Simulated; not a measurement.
# Ra_i (8-fold void) (+1) in a 48-atom cell of RaF2 (Fm-3m), part 2 of 2

Wanted: the geometry of Ra_i (8-fold void) at charge +1 in RaF2 (Fm-3m), and the states that it brings. We take a cell of 48 host atoms with 1 Ra put in.

Plane-wave PAW DFT, PBEsol; relaxation and single points of a defect supercell at fixed charge in a uniform background.

So far: The structure; Geometry, PBEsol.

In doubt: warnings of the run leave room for a lower electronic state (step 2), so energies may not be the lowest and differences between runs may mislead.

## (2) Geometry, PBEsol (continued)

Level of this step: plane-wave PAW DFT, PBEsol; relaxation of all atoms of a defect supercell at fixed charge in a uniform background.

Relaxation path:

| step | energy less that of the first step (eV) | largest force component (eV/Å) |
| --- | --- | --- |
| 1 | 0.0000 | 3.7340 |
| 2 | -2.1507 | 1.1109 |
| 3 | -2.7828 | 0.2604 |
| 4 | -2.9590 | 0.3170 |
| 5 | -3.0293 | 0.1980 |
| 6 | -3.0515 | 0.0650 |
| 7 | -3.0544 | 0.0611 |
| 8 | -3.0557 | 0.0173 |
| 9 | -3.0557 | 0.0173 |

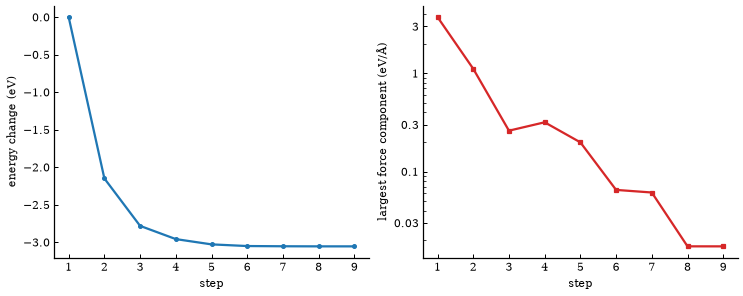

Energy and largest force along the relaxation.

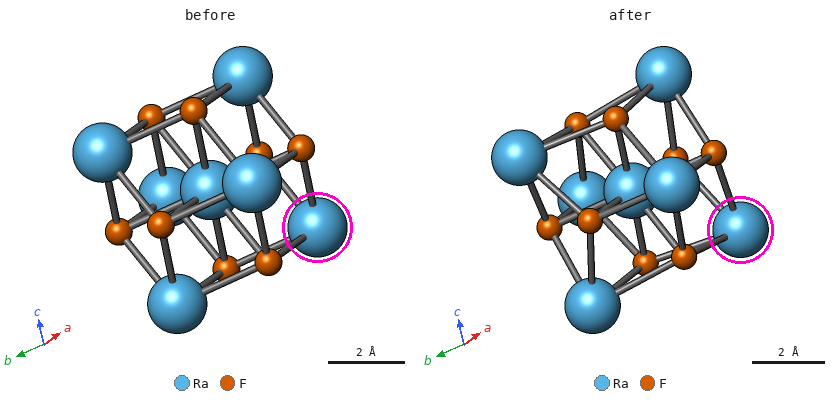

Before and after: the atoms that start within 5 Å of the centre. Ra10, which moves most, is ringed if it is among them.

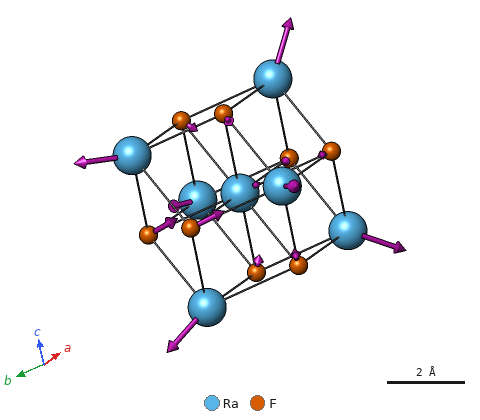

Displacements in the relaxation from the typed sites near the centre, exaggerated, the mean shift taken out; the longest in the cell stands for 0.30 Å.

The atoms that moved most (Å, from the sites as typed, ahead of the random displacement, the mean shift of all atoms taken out):

| atom | dx | dy | dz | length |
| --- | --- | --- | --- | --- |
| Ra10 | -0.304 | 0.001 | -0.001 | 0.304 |
| Ra15 | -0.001 | 0.303 | 0.000 | 0.303 |
| Ra7 | 0.128 | -0.264 | 0.000 | 0.294 |
| Ra12 | 0.263 | -0.126 | 0.000 | 0.292 |
| Ra16 | 0.028 | -0.028 | 0.287 | 0.290 |
| Ra6 | 0.029 | -0.028 | -0.286 | 0.289 |
| F28 | -0.135 | 0.134 | 0.034 | 0.193 |
| F39 | -0.136 | 0.133 | -0.033 | 0.193 |

The largest force component ends at 0.0173 eV/Å, within the tolerance of 0.02 eV/Å. The energy fell by 3.06 eV, counted from the randomly displaced start.

Neighbours of Ra49 at the end:

| atom | distance (Å) |
| --- | --- |
| F42 | 2.642 |
| F31 | 2.642 |
| F28 | 2.651 |
| F39 | 2.651 |
| F43 | 2.664 |
| F22 | 2.664 |
| F27 | 2.665 |
| F48 | 2.665 |

## (3) Single point

This run also reports how far each state near the gap is spread, and the spin density at the nuclei.

qp1_M1.point/input.yaml reads:

```yaml
crystal:
  checkpoint: "../qp1_M1.relax.run"
  host: checkpoint
total_charge: 1
basis:
  ecutwfc: 420
  xc_grid: 2
hamiltonian:
  xc: pbesol
kpoints:
  mp_grid: { grid: [1, 1, 1], shift: [0.25, 0.25, 0.25] }
magnetization:
  spin_polarized: true
  initial_magnetization: 1
  spin_locking: { lock_magnetization: hard }
scf:
  occupations: { method: fermi_dirac, width: 0.01 }
  max_iter: 60
output:
  forces: true
  eigenvalues: true
  charged_corrections:
    epsilon: 2.45
    static_epsilon: 8.44
    defect_position: [0.5, 0.5, 0.5]
  eigenstates: { localisation: true }
  populations: true
  efg: {}
checkpoint:
  read: "../qp1_M1.relax.run"
  write: "../qp1_M1.point.run"
  compress: false
  write_wavefunctions: false
  write_every: 100000
```

On the command line:

```console
> dft run input.yaml --threads 4 --pin off --max-ram 7536MiB --backend cpu --events-out ev --progress --plain --runs-dir out
```

Numbers of over 12 decimals in the logs are rounded to 6 here.

The program printed:

```text
[...]
crystal.checkpoint: the structure is that of <dir>, a `relax` run, at its step 9: its result, under pbesol at a charge of 1 e; 49 atoms read, 0 with a starting moment; crystal.structure_sha256 for this input is
Ra: output.efg is read without spin–orbit coupling, which moves field gradients at and beside such atoms by some per cent and up to a factor of two; PAW files take it under magnetization.noncollinear and magnetization.spin_orbit
[...]
Crystal: 49 atoms, lattice volume = 1014.814 Å³
Basis set: ecut = 420 eV, 19861 PW (Γ), exchange–correlation on 180×180×180 points (8 copies of the dense FFT grid, shifted against one another)
Bands: 339, of which v1, the nominal top of the filled ones, is band 282 counted from 1 (281 counted from 0)
Symmetry: 1 space group operations
[...]
k-points: 1
[...]
Starting moments: Σ|m| = 1 μB on 49 of 49 sites; this step starts from the density that it was given
[...]
SCF iter   2: F=-283865.301746 eV  HF=-283865.301746 eV  |F-HF|=3.26e-7  |Δ(HF+E_count)|=   1.78e-7  Δρ=8.83e-7 (↑8.59e-7 ↓8.83e-7)  dr2=2.44e-8  dr2_m=3.02e-10  M=1.000 μB ∫|m|=1.023 μB  ethr=6.72e-12  ⟨swp⟩=2.0  Hψ=1249  notcnv=0
SCF 1 converged in 2 iterations: F = -283865.301746 eV  dr2 = 2.44e-8
[...]
SCF converged after 2 iterations
Magnetization: 1.0000 μB (282.0000 up, 281.0000 down)
Absolute magnetization: 1.0234 μB (∫|ρ↑−ρ↓|, with the PAW one-centre terms)
[...]
Per-site moments (μB) at R_I (Å): [(0.000187586, 1.129228), (0.000149525, 1.120174), (0.012987, 1.121455), [... 46 left out ...]
Free energy (F): -283865.301746 eV
[...]
Internal energy: -283865.301746 eV  (E = F + TS)
E sigma→0 (E₀):  -283865.301746 eV
Fermi energy:    12.319376 (↑ 12.321104, ↓ 9.048355) eV
[...]
--- Forces (eV/Å), atoms counted from 1 ---
  atom   1  Ra    -0.00109880     0.00103612    -0.00018389
  atom   2  Ra     0.00168921     0.00042794     0.00208464
  [... 9 atoms left out ...]
  atom  12  Ra    -0.01593354    -0.00175716     0.00142327
  [... 9 atoms left out ...]
  atom  22  F      0.00327717    -0.00225586    -0.00147649
  [... 4 atoms left out ...]
  atom  27  F      0.00043423    -0.00022689    -0.00123622
  atom  28  F      0.00442887    -0.00381676    -0.00155045
  [... 2 atoms left out ...]
  atom  31  F     -0.00006802     0.00019271    -0.00059000
  [... 7 atoms left out ...]
  atom  39  F      0.00496858    -0.00328638     0.00134165
  [... 2 atoms left out ...]
  atom  42  F     -0.00238086     0.00091805    -0.00120522
  atom  43  F      0.00235233    -0.00163067     0.00137053
  [... 4 atoms left out ...]
  atom  48  F     -0.00008531    -0.00188496     0.00055538
  atom  49  Ra    -0.00912337     0.01682428     0.00244963
  max |Σ_I F_I| component: 7.43e-5 eV/Å
--- PAW observables at the nuclei: V_zz in 10²¹ V/m², potentials from the cell's mean, atoms counted from 1 ---
  [... 22 lines on atoms farther from the defect left out ...]
  atom  12  Ra V_zz =   +19.638650   η = 0.3615   by run symmetry: allowed
            electrostatic potential = -19839.437872 V   contact ρ = 34012402.901422 e/Å³   contact ρ_s (e/Å³): all electrons +6.911228, valence +6.895323
  [... 18 lines on atoms farther from the defect left out ...]
  atom  22  F  V_zz =    +0.483314   η = 0.3905   by run symmetry: allowed
[...]
atom  27  F  V_zz =    +0.487898   η = 0.3761   by run symmetry: allowed
[...]
atom  28  F  V_zz =    -1.022934   η = 0.6887   by run symmetry: allowed
[...]
atom  31  F  V_zz =    +0.419861   η = 0.5008   by run symmetry: allowed
[...]
atom  39  F  V_zz =    -1.026102   η = 0.6865   by run symmetry: allowed
[...]
atom  42  F  V_zz =    +0.417315   η = 0.5156   by run symmetry: allowed
[...]
atom  43  F  V_zz =    +0.483187   η = 0.3805   by run symmetry: allowed
[...]
atom  48  F  V_zz =    +0.486901   η = 0.3742   by run symmetry: allowed
[...]
atom  49  Ra V_zz =    -4.790038   η = 0.1966   by run symmetry: allowed
[...]
--- Charged-cell corrections in eV (Makov–Payne, q = +1.000 e, ε = 2.450 of the electrons, 8.440 with the ions) ---
[...]
E_corr1          = +0.844683  (monopole, q²α_M/2εL)
  F Makov-Payne    = n/a  (the rows are of the electrons' constant alone; dft place-levels tells what screens the charge)
[...]
--- Band table (eV) ---
[...]
--- Löwdin populations: 49 sites ---
  site symbol       q [e]    m [muB]
     0     Ra     18.2077     0.0003
     1     Ra     18.2108     0.0005
  [... 9 atoms left out ...]
    11     Ra     18.2654     0.0753
  [... 9 atoms left out ...]
    21      F      7.7754     0.0004
  [... 4 atoms left out ...]
    26      F      7.7754     0.0004
    27      F      7.7746     0.0040
  [... 2 atoms left out ...]
    30      F      7.7747     0.0006
  [... 7 atoms left out ...]
    38      F      7.7746     0.0040
  [... 2 atoms left out ...]
    41      F      7.7747     0.0006
    42      F      7.7754     0.0004
  [... 4 atoms left out ...]
    47      F      7.7754     0.0004
    48     Ra     18.2061     0.0025
  spilling = 0.007598 (of n_electrons = 563.000000)
```

It took 40 s on 4 threads of Arm Neoverse V1, shared host; peak memory 4.2 GiB; 2.6 min of CPU time.

From eigenstates.tsv, first k-point; energies on the run's zero. The participation number counts the atoms that a state is spread over, of 49; bands count from 0.

| spin | band | energy (eV) | occupation | participation | largest share on | share |
| --- | --- | --- | --- | --- | --- | --- |
| down | 275 | 5.372 | 1.00 | 30.7 | F26 | 0.05 |
| down | 276 | 5.389 | 1.00 | 20.8 | F22 | 0.09 |
| down | 277 | 5.405 | 1.00 | 16.5 | F36 | 0.14 |
| down | 278 | 5.413 | 1.00 | 14.0 | F21 | 0.15 |
| down | 279 | 5.469 | 1.00 | 12.0 | F40 | 0.16 |
| down | 280 | 5.470 | 1.00 | 12.4 | F41 | 0.16 |
| down | 281 | 12.621 | 0.00 | 12.4 | Ra49 | 0.23 |
| down | 282 | 12.690 | 0.00 | 21.1 | Ra49 | 0.15 |
| down | 283 | 12.709 | 0.00 | 32.5 | Ra49 | 0.08 |
| down | 284 | 12.723 | 0.00 | 37.4 | F21 | 0.04 |
| down | 285 | 12.735 | 0.00 | 32.5 | F29 | 0.04 |
| up | 276 | 5.388 | 1.00 | 20.8 | F22 | 0.09 |
| up | 277 | 5.391 | 1.00 | 19.1 | F36 | 0.12 |
| up | 278 | 5.401 | 1.00 | 15.4 | F21 | 0.13 |
| up | 279 | 5.449 | 1.00 | 14.6 | F40 | 0.13 |
| up | 280 | 5.451 | 1.00 | 14.1 | F41 | 0.14 |
| up | 281 | 12.030 | 1.00 | 16.6 | F28 | 0.08 |
| up | 282 | 12.612 | 0.00 | 12.3 | Ra49 | 0.23 |
| up | 283 | 12.690 | 0.00 | 21.8 | Ra49 | 0.14 |
| up | 284 | 12.695 | 0.00 | 34.6 | F18 | 0.05 |
| up | 285 | 12.729 | 0.00 | 36.5 | Ra49 | 0.05 |
| up | 286 | 12.730 | 0.00 | 32.9 | F41 | 0.04 |

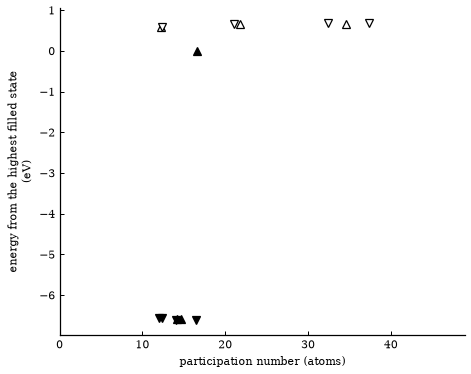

States next to the filling edge at the first k-point: energy against spread. Filled marks are occupied, open marks empty; triangles up and down are the spins.

Under PBEsol at one point at (¼, ¼, ¼), the highest filled state is spin up, spread over 17 of 49 atoms, and the lowest empty one, 0.58 eV above it, is spin up, spread over 12 of 49 atoms.

Valence electrons by atom (Löwdin), nearest atoms first, with the excess over far atoms of the same element, which can also hold differences between inequivalent host sites (the log counts sites from 0):

| atom | distance from the centre (Å) | electrons | excess |
| --- | --- | --- | --- |
| Ra49 | 0.06 | 18.206 | -0.022 |
| F39 | 2.60 | 7.775 | -0.005 |
| F28 | 2.61 | 7.775 | -0.005 |
| F27 | 2.66 | 7.775 | -0.004 |
| F48 | 2.66 | 7.775 | -0.004 |
| F22 | 2.67 | 7.775 | -0.004 |
| F43 | 2.67 | 7.775 | -0.004 |
| F42 | 2.68 | 7.775 | -0.005 |

The atoms' spheres hold 0.16 of the 1 μB, none over 0.02 μB.

Isotropic hyperfine couplings from the contact spin densities (Fermi contact term with core polarisation, no dipolar part), the largest:

| atom | isotope | distance from the centre (Å) | contact spin density (e/Å³) | A (MHz) |
| --- | --- | --- | --- | --- |
| F28 | 19F | 2.61 | 0.170 | 105.8 |
| F39 | 19F | 2.60 | 0.170 | 105.8 |
| F40 | 19F | 5.37 | 0.112 | 69.6 |
| F41 | 19F | 5.36 | 0.111 | 69.5 |
| F24 | 19F | 5.36 | 0.111 | 69.5 |
| F19 | 19F | 5.36 | 0.111 | 69.4 |
| F36 | 19F | 5.20 | 0.107 | 66.6 |
| F21 | 19F | 5.18 | 0.107 | 66.6 |
| F34 | 19F | 5.25 | 0.0362 | 22.6 |
| F23 | 19F | 5.25 | 0.0362 | 22.6 |

From the caveats of place-levels on the PBEsol run of this state at one point at (¼, ¼, ¼), each cut to its opening words:

- charge +1 (1 μB): it parts from the run at its places by a charge that spreads by about 3.4 Å along one vector (1.6 Å or more is wide), by its potential at epsilon 2.45, taken [...]
- charge +1 (1 μB): its alignment with the host at atomic sites is doubtful: the mean over the far sites moves by -0.1931 eV from their farther parts to their nearer, more than [...]
- charge +1 (1 μB): flagged: stability check not made

## (4) Results

- charge: +1
- total moment: 1.00 μB, locked in the input
- energy gained in the first finished relaxation of this state as set up: 3.06 eV, from the start as set up
- largest displacement from the places given at the start: 0.30 Å
- neighbours of Ra49: F 2.64, F 2.64, F 2.65, F 2.65, F 2.66, F 2.66, F 2.67, F 2.67 Å
- highest filled state at the first k-point: spin up, spread over 17 of 49 atoms
- lowest empty state at the first k-point: 0.58 eV above it, spin up, spread over 12 of 49 atoms

In words: At charge +1 the cell relaxes by 3.06 eV from its start (a figure that depends in part on that start) in its first finished relaxation; after the last one (PBEsol) atoms stand up to 0.30 Å from the places given at the start; at the first k-point the highest filled state is spread over 17 of 49 atoms and the lowest empty one lies 0.58 eV above it. place-levels (PBEsol) holds charge +1 at 1 μB, and puts (+2/+1) at 6.14 eV (no change of the lowest state) and (+1/0) at 5.83 eV (no change of the lowest state) above the valence top, with a gap of 6.00 eV. The energy fell by 3.056 eV from the randomly displaced start; against the sites as typed, Ra10 ends farthest off, by 0.30 Å, once the mean shift is taken out. Against a neutral run at the same places, place-levels reads the difference in charge as wide (3.45 Å where it is widest against the cell, wide from 1.55 Å); the carrier so read can be that of either run. Under PBEsol the spin or a carrier reads as spread out; as far as it is, those hyperfine couplings shrink as the cell grows and aren't those of a centre alone. Keep in mind: one k-point off the zone centre stands for the whole zone; PBEsol makes the gap too small and tends to spread out bound carriers; spin–orbit coupling, which can matter with heavy atoms, is left out.

[Logs are printed without paths, hosts, clocks, repeated set-up lines and the standing remarks that a program may print on its own settings, such as how far it seeks lower states.]

[Hosts, paths, dates, database ids (printed as entryN), source tags and the programs' standing remarks are cut or masked in the printed files.]

[A defect's name tells the site on which it was built; relaxed atoms can leave that site.]

[For some hosts the program warned that the k-mesh of the response run may be too coarse for force constants and the static dielectric constant; such warnings are not shown here.]
